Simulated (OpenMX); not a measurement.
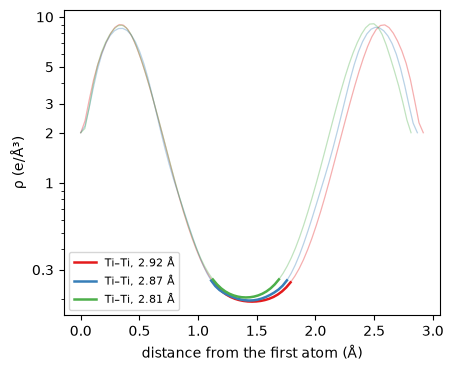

The picture shows: Ti. Valence charge density (pseudo) along straight lines between neighbouring atoms. Thin, pale parts lie inside the atomic spheres.

Space group P-1; changed on purpose from its base cell (cell strained at random at fixed volume); computed pressure about 6 GPa in this cell.

Computed with OpenMX, OpenMX Kohn-Sham DFT of a periodic cell, PBE, OpenMX 2013 PBE set.

Core electrons are replaced by pseudopotentials, and the valence fields are smoothed inside the atomic spheres.

Input file:

```
System.CurrrentDirectory             ./
System.Name                          Ti
DATA.PATH                            ./DFT_DATA13
level.of.stdout                      1
level.of.fileout                     1
Species.Number                       1
<Definition.of.Atomic.Species
  Ti  Ti7.0-s3p2d2           Ti_PBE13
Definition.of.Atomic.Species>

Atoms.Number                         1
Atoms.SpeciesAndCoordinates.Unit     FRAC
<Atoms.SpeciesAndCoordinates
    1  Ti   -0.0156700000    0.0038100000    0.0066290000   6.000  6.000
Atoms.SpeciesAndCoordinates>

Atoms.UnitVectors.Unit               Ang
<Atoms.UnitVectors
     0.0217680000    1.9986910000    2.0313150000
     2.0064570000    0.0029940000    2.0500890000
     2.0395050000    2.0505140000   -0.0300550000
Atoms.UnitVectors>

scf.XcType                           GGA-PBE
scf.SpinPolarization                 off
scf.ElectronicTemperature            580.226
scf.energycutoff                     100.0
scf.maxIter                          100
scf.EigenvalueSolver                 band
scf.Kgrid                            11 11 11
scf.Mixing.Type                      rmm-diisk
scf.Init.Mixing.Weight               0.05
scf.Min.Mixing.Weight                0.001
scf.Max.Mixing.Weight                0.3
scf.Mixing.History                   25
scf.Mixing.StartPulay                8
scf.criterion                        1.0e-8
scf.stress.tensor                    on
MD.Type                              nomd
```

Command:

```sh
openmx Ti.dat -nt 1 > Ti.std
```

Below, planes, directions and counts refer to the conventional cell (a = 2.81 Å, b = 2.85 Å, c = 2.88 Å, α = 60.57°, β = 61.60°, γ = 60.85°).

Question: Compare the contacts.

Answer: Ti–Ti (2.92 Å): ρ at the midpoint is about 0.19 e/Å³.
Ti–Ti (2.87 Å): the density is about 0.2 e/Å³ at the midpoint.
Ti–Ti (2.81 Å): ρ at the midpoint is about 0.2 e/Å³.

The PBE single point behind this took 27 s of wall time on one thread of Arm Neoverse V1. The host was shared, so the time is rough.
